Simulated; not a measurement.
# Formation energy and levels of the substitutional impurity Au_Al in Al2O3 (R-3c), part 2 of 2

Charge states of Au_Al in Al2O3 (R-3c), set against the band edges. Model: a cell of 80 host atoms with 1 Al taken out and 1 Au put in.

Place-levels on PBEsol runs: charge-transition levels and formation energies with image-charge correction and potential alignment at the atomic sites; PAW set soft_1.

So far: The structure; The runs of each charge state.

## Step 3: Levels against the band edges, PBEsol

A charged cell interacts with its images and the background, and its potential has another zero than the host's. place-levels removes the first by a point-charge model, screened by the static dielectric constant since the ions have relaxed around the charge, and the second by comparing potentials at atoms far from the defect.

The host is a run of the defect-free crystal in the same cutoffs, grids and k-points, so that basis and sampling errors cancel in part in the differences. The host is run in a cell of 10 atoms on a matching mesh. Its band edges are searched through the zone by a band path, so the gap is smaller than, or equal to, that on the mesh. Chemical potentials are energies per atom of Al (fcc) and Au (fcc), run with the same functional and cutoff.

The input, levels.point.yaml:

```yaml
host:
  run: host.point.run
states: [qm2.point.run, qm1_M1.point.run, q0.point.run, q0_M2.point.run, qp1_M1.point.run, qp1_M3.point.run, qm2_M2.point.run]
geometry_from:
  qm2.point.run: qm2.relax_smeared.run
  qm1_M1.point.run: qm1_M1.relax.run
  q0.point.run: q0.relax.run
  q0_M2.point.run: q0_M2.relax.run
  qp1_M1.point.run: qp1_M1.relax.run
  qp1_M3.point.run: qp1_M3.relax.run
  qm2_M2.point.run: qm2_M2.relax.run
  host.point.run: host.relax.run
chemical_potentials:
  Al:
    energy: -524.554572
    dataset: <sha256 of the dataset>
  Au:
    energy: -13008.841275
    dataset: "<sha256 of the dataset>"
epsilon: [3.29, 3.29, 3.26]
static_epsilon: [9.66, 9.66, 11.75]
vertical:
  - { from: qm2.point.run, to: qm2.point_neutral.run }
  - { from: qm1_M1.point.run, to: qm1_M1.point_neutral.run }
  - { from: qp1_M1.point.run, to: qp1_M1.point_neutral.run }
  - { from: qp1_M3.point.run, to: qp1_M3.point_neutral.run }
  - { from: qm2_M2.point.run, to: qm2_M2.point_neutral.run }
```

On the command line:

```sh
dft place-levels levels.point.yaml -- --threads 4 --pin off --max-ram 7536MiB
```

The program printed:

```text
[... repeated set-up lines and file paths are left out, and long positions are rounded to six places ...]
(+1/0) 1.797 eV above the valence edge, 4.242 eV under the conduction edge
(0/-1) 2.827 eV above the valence edge, 3.211 eV under the conduction edge
(-1/-2) 3.226 eV above the valence edge, 2.812 eV under the conduction edge
formation energy of charge +1: +8.649 eV with the Fermi level at the valence edge
formation energy of charge 0: +10.446 eV with the Fermi level at the valence edge
formation energy of charge -1: +13.273 eV with the Fermi level at the valence edge
formation energy of charge -2: +16.499 eV with the Fermi level at the valence edge
vertical -2 to 0: no energy, since no alignment is typed
  the change from vertical[0].from (qm2.point.run) to vertical[0].to (qm2.point_neutral.run): by its potential at epsilon [3.29, 3.29, 3.26] it stands at 0.459 0.459 0.458, with an rms radius of about 2.6 Å (1.5 1.5 1.5 Å across the planes of the cell's [...]
vertical -1 to 0: no energy, since no alignment is typed
  the change from vertical[1].from (qm1_M1.point.run) to vertical[1].to (qm1_M1.point_neutral.run): by its potential at epsilon [3.29, 3.29, 3.26] it stands at 0.436 0.438 0.436, with an rms radius of about 2.4 Å (1.4 1.3 1.4 Å across the planes of the cell's [...]
vertical +1 to 0: no energy, since no alignment is typed
  the change from vertical[2].from (qp1_M1.point.run) to vertical[2].to (qp1_M1.point_neutral.run): by its potential at epsilon [3.29, 3.29, 3.26] it stands at 0.423 0.424 0.421, with an rms radius of about 2.1 Å (1.2 1.0 1.4 Å across the planes of the cell's [...]
vertical +1 to 0: no energy, since no alignment is typed
  the change from vertical[3].from (qp1_M3.point.run) to vertical[3].to (qp1_M3.point_neutral.run): by its potential at epsilon [3.29, 3.29, 3.26] it stands at 0.402 0.411 0.436, with an rms radius of about 3.6 Å (2.0 2.0 2.3 Å across the planes of the cell's [...]
vertical -2 to 0: no energy, since no alignment is typed
  the change from vertical[4].from (qm2_M2.point.run) to vertical[4].to (qm2_M2.point_neutral.run): by its potential at epsilon [3.29, 3.29, 3.26] it stands at 0.454 0.445 0.439, with an rms radius of about 2.6 Å (1.5 1.5 1.5 Å across the planes of the cell's [...]
  edges by pbesol, gap 6.038 eV; the host is sampled to repeats of 19.09 Å
  the defect's cells are sampled to repeats of 19.09 Å, like sampling
  charge +1: -56314.3061 eV with its correction of +0.594 eV, at epsilon [9.66, 9.66, 11.75], aligned at sites: +0.3657 eV, mean over 29 atomic sites at or beyond 4.77 Å from the defect at [0.4260, 0.4260, 0.4260], with +0.000000 for the charge's moments and [...]
  charge 0: +0.000 eV for its dipole among its images, +0.000 omitted
  charge -1: -56294.6715 eV with its correction of -0.123 eV, at epsilon [9.66, 9.66, 11.75], aligned at sites: +0.3521 eV, mean over 29 atomic sites at or beyond 4.77 Å from the defect at [0.4260, 0.4260, 0.4260], with +0.000000 for the charge's moments and [...]
  charge -2: -56283.9404 eV with its correction of +0.206 eV, at epsilon [9.66, 9.66, 11.75], aligned at sites: +0.3545 eV, mean over 29 atomic sites at or beyond 4.77 Å from the defect at [0.4260, 0.4260, 0.4260], with +0.000000 for the charge's moments and [...]
  charge +1: states[5] (qp1_M3.point.run) stands 1.960 eV higher, with a moment of 3.00 μB against 1.00
  states[5] (qp1_M3.point.run): levels filled in part (TS 0.004 eV): its energy is of no whole electron's
  charge 0: states[2] (q0.point.run) stands 0.207 eV higher, with a moment of 0.00 μB against 2.00
  charge -2: states[6] (qm2_M2.point.run) stands 3.773 eV higher, with a moment of 2.00 μB against 0.00
  of states[4] (qp1_M1.point.run): it parts from the run at its places by a charge that spreads by about 1.4 Å along one vector (1.4 Å or more is wide), by its potential at epsilon [3.29, 3.29, 3.26], taken for that of held ions (one typed too small widens [...]
  of states[3] (q0_M2.point.run): its alignment with the host at atomic sites is doubtful: the mean over the far sites moves by -0.0514 eV from their farther parts to their nearer, more than 0.05 eV. [...]
  of states[1] (qm1_M1.point.run): it parts from the run at its places by a charge that spreads by about 1.4 Å along one vector (1.4 Å or more is wide), by its potential at epsilon [3.29, 3.29, 3.26], taken for that of held ions (one typed too small widens [...]
  of states[0] (qm2.point.run): it parts from the run at its places by a charge that spreads by about 1.5 Å along one vector (1.4 Å or more is wide), by its potential at epsilon [3.29, 3.29, 3.26], taken for that of held ions (one typed too small widens it), [...]
  of states[5] (qp1_M3.point.run): it parts from the run at its places by a charge that spreads by about 2.3 Å along one vector (1.4 Å or more is wide), by its potential at epsilon [3.29, 3.29, 3.26], taken for that of held ions (one typed too small widens [...]
  of states[2] (q0.point.run): its alignment with the host at atomic sites is doubtful: the mean over the far sites moves by -0.0511 eV from their farther parts to their nearer, more than 0.05 eV. [...]
  of states[6] (qm2_M2.point.run): it parts from the run at its places by a charge that spreads by about 1.5 Å along one vector (1.4 Å or more is wide), by its potential at epsilon [3.29, 3.29, 3.26], taken for that of held ions (one typed too small widens [...]
  of vertical[0].from (qm2.point.run): its displacements don't fall off away from the defect: farther atoms stand 0.015 Å off the host's places. [...]
  vertical[0].to (qm2.point_neutral.run): levels filled in part (TS 0.010 eV): its energy is of no whole electron's
  of vertical[0].to (qm2.point_neutral.run): its displacements don't fall off away from the defect: farther atoms stand 0.015 Å off the host's places. [...]
  of vertical[1].from (qm1_M1.point.run): its displacements don't fall off away from the defect: farther atoms stand 0.014 Å off the host's places. [...]
  vertical[1].to (qm1_M1.point_neutral.run): levels filled in part (TS 0.011 eV): its energy is of no whole electron's
  of vertical[1].to (qm1_M1.point_neutral.run): its displacements don't fall off away from the defect: farther atoms stand 0.014 Å off the host's places. [...]
  of vertical[2].from (qp1_M1.point.run): its displacements don't fall off away from the defect: farther atoms stand 0.01 Å off the host's places. [...]
  vertical[2].to (qp1_M1.point_neutral.run): levels filled in part (TS 0.011 eV): its energy is of no whole electron's
  of vertical[2].to (qp1_M1.point_neutral.run): its displacements don't fall off away from the defect: farther atoms stand 0.01 Å off the host's places. [...]
  vertical[3].from (qp1_M3.point.run): levels filled in part (TS 0.004 eV): its energy is of no whole electron's
  of vertical[3].from (qp1_M3.point.run): its displacements don't fall off away from the defect: farther atoms stand 0.01 Å off the host's places. [...]
  vertical[3].to (qp1_M3.point_neutral.run): levels filled in part (TS 0.019 eV): its energy is of no whole electron's
  of vertical[3].to (qp1_M3.point_neutral.run): its displacements don't fall off away from the defect: farther atoms stand 0.01 Å off the host's places. [...]
  of vertical[4].from (qm2_M2.point.run): its displacements don't fall off away from the defect: farther atoms stand 0.015 Å off the host's places. [...]
  vertical[4].to (qm2_M2.point_neutral.run): levels filled in part (TS 0.010 eV): its energy is of no whole electron's
  of vertical[4].to (qm2_M2.point_neutral.run): its displacements don't fall off away from the defect: farther atoms stand 0.015 Å off the host's places. [...]
```

It took 0.88 s on 4 threads of Arm Neoverse V1, shared host.

Levels between the charges placed, in eV above the valence top:

|  | gap (eV) | (+1/0) | (0/−1) | (−1/−2) |
| --- | --- | --- | --- | --- |
| PBEsol | 6.04 | 1.80 | 2.83 | 3.23 |

Corrections by state:

| charge | moment (μB) | image terms and alignment (eV) | band filling (eV) | ε used | over the lowest of its charge, as the program ranks them, band filling apart (eV) |
| --- | --- | --- | --- | --- | --- |
| +1 | 1.0 | 0.594 | - | principal values (9.66, 9.66, 11.75) | 0.000 |
| 0 | 2.0 | 0.000 | - | - | 0.000 |
| −1 | 1.0 | -0.123 | - | principal values (9.66, 9.66, 11.75) | 0.000 |
| −2 | 0.0 | 0.206 | - | principal values (9.66, 9.66, 11.75) | 0.000 |
| +1 | 3.0 | 0.544 | - | principal values (9.66, 9.66, 11.75) | 1.960 |
| 0 | 0.0 | 0.000 | - | - | 0.207 |
| −2 | 2.0 | 0.202 | - | principal values (9.66, 9.66, 11.75) | 3.773 |

The charged structures listed were also run neutral, and place-levels reads from each pair, by the potential or the spins, how wide the charge is by which they differ; that can be the carrier of either run.

| charge | rms radius (Å) | spread where it is widest against the cell (Å) | wide from (Å) | reading |
| --- | --- | --- | --- | --- |
| +1 | 2.1 | 1.42 | 1.36 | wide |
| −1 | 2.4 | 1.37 | 1.36 | wide |
| −2 | 2.6 | 1.52 | 1.36 | wide |

The neutral runs of these pairs need not share the spin of the lowest neutral state, and very wide values only mean spread over the cell.

From the program's caveats on the states, each cut to its opening words:

- charge +1 (1 μB), −1 (1 μB): it parts from the run at its places by a charge that spreads by about 1.4 Å along one vector (1.4 Å or more is wide), by its potential at epsilon [3.29, 3.29, [...]
- charge +1 (1 μB), +1 (3 μB): its displacements don't fall off away from the defect: farther atoms stand 0.01 Å off the host's places
- charge 0 (2 μB): its alignment with the host at atomic sites is doubtful: the mean over the far sites moves by -0.0514 eV from their farther parts to their nearer, more than [...]
- charge −1 (1 μB): its alignment with the host at atomic sites is doubtful: the mean over the far sites moves by -0.0738 eV from their farther parts to their nearer, more than [...]
- charge −1 (1 μB), 0: its displacements don't fall off away from the defect: farther atoms stand 0.014 Å off the host's places
- charge −2, −2 (2 μB): it parts from the run at its places by a charge that spreads by about 1.5 Å along one vector (1.4 Å or more is wide), by its potential at epsilon [3.29, 3.29, [...]
- charge −2: its alignment with the host at atomic sites is doubtful: the mean over the far sites moves by -0.0872 eV from their farther parts to their nearer, more than [...]
- charge −2, −2 (2 μB): its displacements don't fall off away from the defect: farther atoms stand 0.015 Å off the host's places
- charge +1 (3 μB): it parts from the run at its places by a charge that spreads by about 2.3 Å along one vector (1.4 Å or more is wide), by its potential at epsilon [3.29, 3.29, [...]
- charge +1 (3 μB): its moments are held at its close (magnetization.spin_locking), by a field of 0.820 eV a Bohr magneton, and its energy and levels are of the state that this [...]
- charge 0: its alignment with the host at atomic sites is doubtful: the mean over the far sites moves by -0.0511 eV from their farther parts to their nearer, more than [...]
- charge −2 (2 μB): its alignment with the host at atomic sites is doubtful: the mean over the far sites moves by -0.0794 eV from their farther parts to their nearer, more than [...]
- charge −2 (2 μB): the host's ions (past the first shell or, of a walk that freed a part, those that it held) aren't shown at rest: they stand up to 0.115 Å off their sites, 0.36 [...]
- charge −2 (2 μB): its moments are held at its close (magnetization.spin_locking), by a field of 1.772 eV a Bohr magneton, and its energy and levels are of the state that this [...]

The host's formation energy from the elements is -3.093 eV per atom; it sets how far the chemical potentials can move.

Limit set by the element alone; other compounds of these elements are not counted. Chemical potentials from the elements' reference states: Al 0.00 eV, O -5.15 eV, Au 0.00 eV. Formation energy by charge state (Al-rich; gap 6.04 eV):

| charge | at valence top (eV) | at conduction bottom (eV) | correction included (eV) |
| --- | --- | --- | --- |
| +1 | 8.65 | 14.69 | 0.59 |
| 0 | 10.45 | 10.45 | 0.00 |
| −1 | 13.27 | 7.24 | -0.12 |
| −2 | 16.50 | 4.42 | 0.21 |

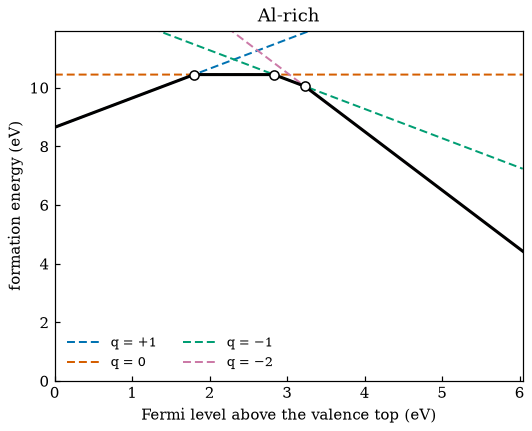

Formation energy against Fermi level; the thick line follows the lowest charge state and circles mark the transition levels.

Limit set by the element alone; other compounds of these elements are not counted. Chemical potentials from the elements' reference states: O 0.00 eV, Al -7.73 eV, Au 0.00 eV. Formation energy by charge state (O-rich; gap 6.04 eV):

| charge | at valence top (eV) | at conduction bottom (eV) | correction included (eV) |
| --- | --- | --- | --- |
| +1 | 0.92 | 6.96 | 0.59 |
| 0 | 2.71 | 2.71 | 0.00 |
| −1 | 5.54 | -0.50 | -0.12 |
| −2 | 8.77 | -3.31 | 0.21 |

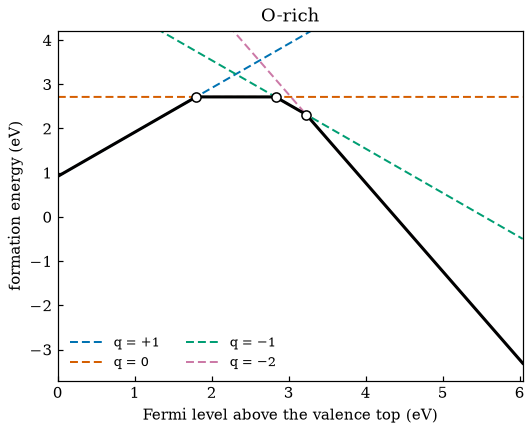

Formation energy against Fermi level; the thick line follows the lowest charge state and circles mark the transition levels.

The charge transition levels (eV, zero at the valence-band top of the host):

|  | conduction bottom | valence top |
| --- | --- | --- |
| Au_Al | 6.04 | 0.00 |

|  | level | energy (eV) |
| --- | --- | --- |
| Au_Al | (+1/0) | 1.80 |
| Au_Al | (0/−1) | 2.83 |
| Au_Al | (−1/−2) | 3.23 |

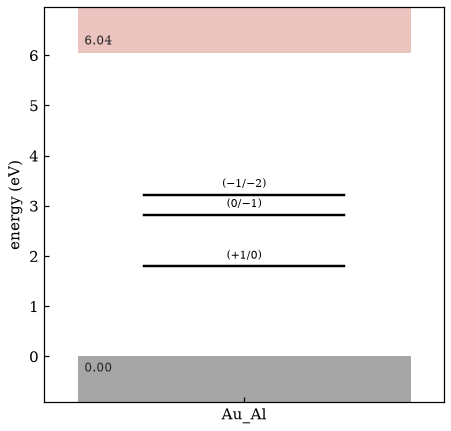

Charge transition levels. Shaded: valence and conduction bands.

## Step 4: Summary of results

| Item | Value |
| --- | --- |
| gap of the host | 6.04 eV (PBEsol) |
| level (plus 1/0) | 1.80 eV above the valence top |
| level (0/minus 1) | 2.83 eV above the valence top |
| level (minus 1/minus 2) | 3.23 eV above the valence top |
| lowest of the charges placed, just above the valence top (0.02 eV) | +1 |
| lowest of the charges placed, just below the conduction bottom (0.02 eV) | −2 |
| lowest formation energy at mid-gap of the charges run, Al-rich | 10.25 eV |
| lowest formation energy at mid-gap of the charges run, O-rich | 2.52 eV |

**Reading.** Of the charges placed (−2, −1, 0 and +1), the lowest changes at 1.80 eV (+1/0), 2.83 eV (0/−1) and 3.23 eV (−1/−2) above the valence top, in a gap of 6.04 eV. Charges above +1 and below −2 were not placed, so these runs say nothing of levels that involve them. States placed: +1 at 1 μB and 3 μB; 0 at 2 μB and 0 μB; −1 at 1 μB; −2 at 0 μB and 2 μB. Other spin states or structures, where not listed, weren't placed. Au is taken at its element; compounds, which aren't counted here, bound the chemical potentials and would shift these formation energies. The program doubts the alignment of potentials for at least one state, a sign that the cell is small. Keep in mind: PBEsol makes the gap too small and tends to spread out bound carriers; where a gas molecule sets a chemical potential or the host's formation energy, its binding is uncorrected; spin–orbit coupling, which can matter with heavy atoms, is left out; force components of up to 0.56 eV/Å remain in a run at the final settings.

Calculation against experiment:

| quantity | measured | PBEsol |
| --- | --- | --- |
| band gap (least gap of the host; the measured gap is an optical one, which needn't be the least gap) (eV) | 8.7 | 6.04 (-2.66 eV) |

Measured values from pmc:5906618 (2018).

Verdict: The band gap is off by -2.66 eV: a clear miss. Local and semilocal functionals usually give gaps below the measured ones. An optical gap can lie under the band gap by the exciton's binding. Zero-point and thermal motion shift the measured gap.

[Logs are printed without paths, hosts, clocks, repeated set-up lines and the standing remarks that a program may print on its own settings, such as how far it seeks lower states.]

[Hosts, paths, dates, database ids (printed as entryN), source tags and the programs' standing remarks are cut or masked in the printed files.]

[Where a table of states has a column of steps, it counts the stored structures, which are thinned; the runs took as many ionic steps or more.]

[A defect's name tells the site on which it was built; relaxed atoms can leave that site.]

[For some hosts the program warned that the k-mesh of the response run may be too coarse for force constants and the static dielectric constant; such warnings are not shown here.]
